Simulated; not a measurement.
# GeN3H7: inputs that go wrong

3 inputs were typed for GeN3H7. Each is run as it stands; the log then has to tell whether the result can be used.

The runs use an electronic-structure code, Gaussian basis; the settings change from run to run.

## Step 1: The geometry

The geometry comes from an earlier relaxation with PBE0-D4 in a triple-zeta def2 set; it is a stationary point, not always the lowest conformer.

SMILES `[NH2][GeH]([NH2])[NH2]`, 11 atoms, charge 0, spin multiplicity 1.

Atoms are counted from 1 here; the program's logs count them from 0.

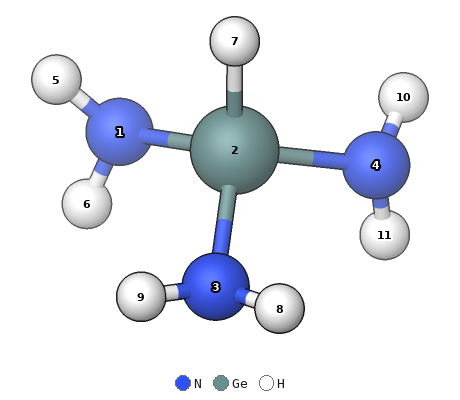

The geometry (nitrogen blue, germanium teal, hydrogen white); atoms are numbered from 1 in the order of the file.

As a file:

```xyz
11
charge 0, multiplicity 1
N    -1.23670    1.12702   -0.44347
Ge    0.33507    0.28842   -0.00694
N     0.02782   -0.77418    1.45579
N     0.94941   -0.92939   -1.22610
H    -1.31102    2.09382   -0.16484
H    -2.08160    0.63248   -0.19592
H     1.39131    1.40951    0.09941
H     0.80948   -1.35818    1.71899
H    -0.32023   -0.29429    2.27315
H     1.17827   -0.53974   -2.12980
H     0.32369   -1.71246   -1.35987
```

## Step 2: Try 1

in.yaml reads:

```yaml
crystal:
  periodic: [false, false, false]
  atoms:
    - {symbol: N, position_ang: [-1.236700, 1.127024, -0.443468]}
    - {symbol: Ge, position_ang: [0.335069, 0.288417, -0.006942]}
    - {symbol: N, position_ang: [0.027823, -0.774183, 1.455785]}
    - {symbol: N, position_ang: [0.949406, -0.929395, -1.226098]}
    - {symbol: H, position_ang: [-1.311019, 2.093820, -0.164837]}
    - {symbol: H, position_ang: [-2.081600, 0.632479, -0.195917]}
    - {symbol: H, position_ang: [1.391307, 1.409513, 0.099408]}
    - {symbol: H, position_ang: [0.809482, -1.358179, 1.718987]}
    - {symbol: H, position_ang: [-0.320229, -0.294290, 2.273154]}
    - {symbol: H, position_ang: [1.178269, -0.539743, -2.129798]}
    - {symbol: H, position_ang: [0.323692, -1.712462, -1.359873]}
basis:
  gaussian: {orbitals: aug-cc-pVDZ}
hamiltonian: {xc: {name: wB97M-V}, pseudopotentials: {relativity: none}}
scf: {max_iter: 3}
output: {forces: true}
```

Launch:

```bash
> dft run in.yaml --threads 4 --pin off --events-out ev --progress --plain --max-ram 10444MiB
```

The program printed:

```text
Error: invalid value for `basis.gaussian`: such a run doesn't read scf.max_iter; remove what it names
```

It took 0.05 s on 4 threads of Intel Xeon Platinum 8259CL at 2.50GHz, shared host.

What is wrong: Refused before any calculation. The input holds a key that doesn't belong there. Cure: remove the key, or spell it as the input reference has it.

## Step 3: Try 2

in.yaml reads:

```yaml
crystal:
  periodic: [false, false, false]
  atoms:
    - {symbol: N, position_ang: [-1.258579, 1.083530, -0.412566]}
    - {symbol: Ge, position_ang: [0.362832, 0.259641, 0.297883]}
    - {symbol: N, position_ang: [0.082583, -1.002463, 1.415239]}
    - {symbol: N, position_ang: [1.009818, -0.918012, -1.169770]}
    - {symbol: H, position_ang: [-1.185683, 2.093950, -0.114209]}
    - {symbol: H, position_ang: [-2.047263, 0.708999, -0.193211]}
    - {symbol: H, position_ang: [1.500220, 1.355315, 0.078906]}
    - {symbol: H, position_ang: [0.784301, -1.494537, 1.965039]}
    - {symbol: H, position_ang: [-0.351838, -0.304317, 2.223060]}
    - {symbol: H, position_ang: [1.028756, -0.486639, -2.012871]}
    - {symbol: H, position_ang: [0.350971, -1.749327, -1.265236]}
basis:
  gaussian: {orbitals: "6-31G*"}
hamiltonian: {xc: {name: B3LYP5}}
scf: {lower_state_search: light}
relax: {f_tol: 0.001, max_steps: 2}
```

Launched as before.

The program printed:

```text
Functional definition: B3LYP5
  name "B3LYP5"
  cite "Stephens, Devlin, Chabalowski & Frisch, J. Phys. Chem. 98, 11623 (1994) doi:10.1021/j100096a001"
  cite "Becke, Phys. Rev. A 38, 3098 (1988) doi:10.1103/PhysRevA.38.3098"
  cite "Lee, Yang & Parr, Phys. Rev. B 37, 785 (1988) doi:10.1103/PhysRevB.37.785"
  cite "Vosko, Wilk & Nusair, Can. J. Phys. 58, 1200 (1980) doi:10.1139/p80-159"
  parameter a0 = 0.2
  parameter ax = 0.72
  parameter ac = 0.81
  exchange = (1 - a0 - ax)*slater_x + ax*b88_x + a0*exact_x
  correlation = (1 - ac)*vwn5_c + ac*lyp_c
1066 factors; integrals over basis functions are off by at most 4.6e-4 eV
mean field evaluation 1: about -61070.7412 eV, gradient 9.4e1 eV
mean field evaluation 2: about -61025.8856 eV, gradient 1.6e2 eV
mean field evaluation 4: about -61087.8715 eV, gradient 9.8e0 eV
mean field evaluation 8: about -61088.0716 eV, gradient 5.6e-1 eV
mean field evaluation 16: about -61088.0722 eV, gradient 2.4e-5 eV
mean field -61088.07221232 eV, -2244.9452468202 hartree, gradient 2.4e-5 eV, S^2 0.000000; 0 other end points of the search recorded, 0 dependent functions left out
the calculation of the forces begins
reference -61088.07243923 eV, -2244.9452551591 hartree; 30, 30 occupied and 64, 64 virtual orbitals, 1066 factors
relax step   1: F+E_penalty+E_count = -61088.07221232 eV  Δ(F+E_penalty+E_count) = +0.000e0 eV  max|allowed force component| = 8.540e0 eV/Å  Δτ_max = 0.0000 Å  (27 SCF iters, accepted)
these checks for a lower state are left out or cut short: starts, cluster_reference, orbital_swaps, neighbouring_geometries, increment
1066 factors; integrals over basis functions are off by at most 4.2e-4 eV
mean field -61090.00511304 eV, -2245.0162796116 hartree, gradient 1.4e-5 eV, S^2 0.000000; 0 other end points of the search recorded, 0 dependent functions left out
the calculation of the forces begins
reference -61090.00533766 eV, -2245.0162878661 hartree; 30, 30 occupied and 64, 64 virtual orbitals, 1066 factors
relax step   2: F+E_penalty+E_count = -61090.00511304 eV  Δ(F+E_penalty+E_count) = -1.933e0 eV  max|allowed force component| = 2.614e0 eV/Å  Δτ_max = 0.1946 Å  (29 SCF iters, accepted)
Error: geometry relaxation did not converge after 2 steps: max|allowed force component| = 2.61e0 eV/Å (threshold 1.0e-3). Raise `relax.max_steps` over both its present limit and 2, loosen `relax.f_tol`, or start from a geometry closer to equilibrium. Where this run's directory can be resumed (`checkpoint.write`), a resume goes on for up to `relax.max_steps` more
```

Wall time 3.9 s (4 threads of Intel Xeon Platinum 8259CL at 2.50GHz, shared host).

Diagnosis: The run did not converge. The relaxation is allowed too few steps for its threshold. The start was also shaken off the relaxed geometry, so there is far to go. To mend it, raise relax.max_steps.

## Step 4: Try 3

in.yaml reads:

```yaml
crystal:
  periodic: [false, false, false]
  atoms:
    - {symbol: N, position_ang: [-2.720740, 2.479454, -0.975630]}
    - {symbol: Ge, position_ang: [0.737151, 0.634518, -0.015272]}
    - {symbol: N, position_ang: [0.061210, -1.703202, 3.202727]}
    - {symbol: N, position_ang: [2.088694, -2.044669, -2.697415]}
    - {symbol: H, position_ang: [-2.884243, 4.606404, -0.362641]}
    - {symbol: H, position_ang: [-4.579521, 1.391454, -0.431017]}
    - {symbol: H, position_ang: [3.060876, 3.100928, 0.218698]}
    - {symbol: H, position_ang: [1.780861, -2.987993, 3.781771]}
    - {symbol: H, position_ang: [-0.704504, -0.647439, 5.000938]}
    - {symbol: H, position_ang: [2.592192, -1.187434, -4.685555]}
    - {symbol: H, position_ang: [0.712123, -3.767416, -2.991722]}
basis:
  gaussian: {orbitals: def2-SVPD}
hamiltonian: {xc: {name: wB97X}}
output: {forces: true}
```

Launched as before.

The program printed (excerpt; [...] marks lines left out):

```text
Functional definition: wB97X
  name "wB97X"
  cite "Chai & Head-Gordon, J. Chem. Phys. 128, 084106 (2008) doi:10.1063/1.2834918"
  cite "Becke, J. Chem. Phys. 107, 8554 (1997) doi:10.1063/1.475007"
[...]
  # The coefficients of nought are those of the uniform gas.
[...]
      + exact_x_lr(omega)
[...]
      + integral(e_c_pw_opposite_spin*poly(b97_u_opposite, 1, cos1, cos2, cos3, cos4))
1504 factors; integrals over basis functions are off by at most 4.1e-4 eV
525 factors; integrals over basis functions are off by at most 9.0e-6 eV
[...]
mean field -61042.38710784 eV, -2243.2663501971 hartree, gradient 2.2e-5 eV, S^2 0.000000; 6 other end points of the search recorded, 0 dependent functions left out
[...]
reference -61042.38704782 eV, -2243.2663479913 hartree; 30, 30 occupied and 124, 124 virtual orbitals, 1504 factors
Total energy: -61042.38704782 eV, -2243.2663479913 hartree
[...]
Atom 1 at     0.737151     0.634518    -0.015272 Å, force     0.572850     0.636816     0.067533 eV/Å
Atom 2 at     0.061210    -1.703202     3.202727 Å, force     1.212253    -0.063283     2.546390 eV/Å
Atom 3 at     2.088694    -2.044669    -2.697415 Å, force    -1.235614    -0.753800    -2.468070 eV/Å
Atom 4 at    -2.884243     4.606404    -0.362641 Å, force     0.097146    -3.248182    -0.714162 eV/Å
Atom 5 at    -4.579521     1.391454    -0.431017 Å, force     2.738098     1.773479    -0.606990 eV/Å
Atom 6 at     3.060876     3.100928     0.218698 Å, force    -1.139152    -1.220597    -0.117268 eV/Å
Atom 7 at     1.780861    -2.987993     3.781771 Å, force    -2.505738     2.068898    -0.680107 eV/Å
Atom 8 at    -0.704504    -0.647439     5.000938 Å, force     1.372964    -1.576101    -2.586213 eV/Å
Atom 9 at     2.592192    -1.187434    -4.685555 Å, force    -0.971095    -1.342482     2.881950 eV/Å
Atom 10 at     0.712123    -3.767416    -2.991722 Å, force     1.954609     2.667954     0.241726 eV/Å
Dipole moment:    -0.011791     0.055313     0.063251 e Å
```

It took 11 s on 4 threads of Intel Xeon Platinum 8259CL at 2.50GHz, shared host; peak memory 0.5 GiB.

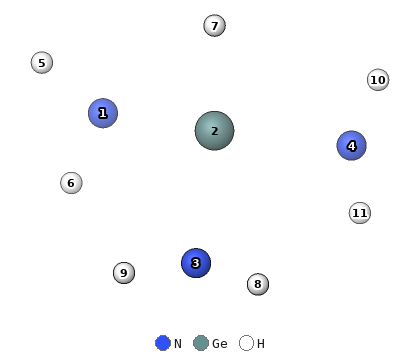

The geometry of this input.

What is wrong: It ended without an error, which proves nothing about the input. The geometry is stretched to more than twice its size. The shortest distance is 2.22 Å (N1–H5), against 1.01 Å in the relaxed molecule. Its energy is no property of the relaxed molecule. Fix: use the relaxed coordinates.

## Step 5: How the tries ended

```tsv
try	level	ended	cause	time
1	wB97M-V/aug-cc-pVDZ	refused	the input holds a key that doesn't belong there	0.05 s
2	B3LYP5/6-31G*	not converged	the relaxation is allowed too few steps for its threshold	3.9 s
3	wB97X/def2-SVPD	converged	the geometry is stretched to more than twice its size	11 s
```

**Reading.** 1 refused, 1 not converged, 1 converged. A refusal costs next to no computing time. The dangerous case is the input that converges on a wrong geometry, charge, spin, basis or grid: often only a look at the input shows it.
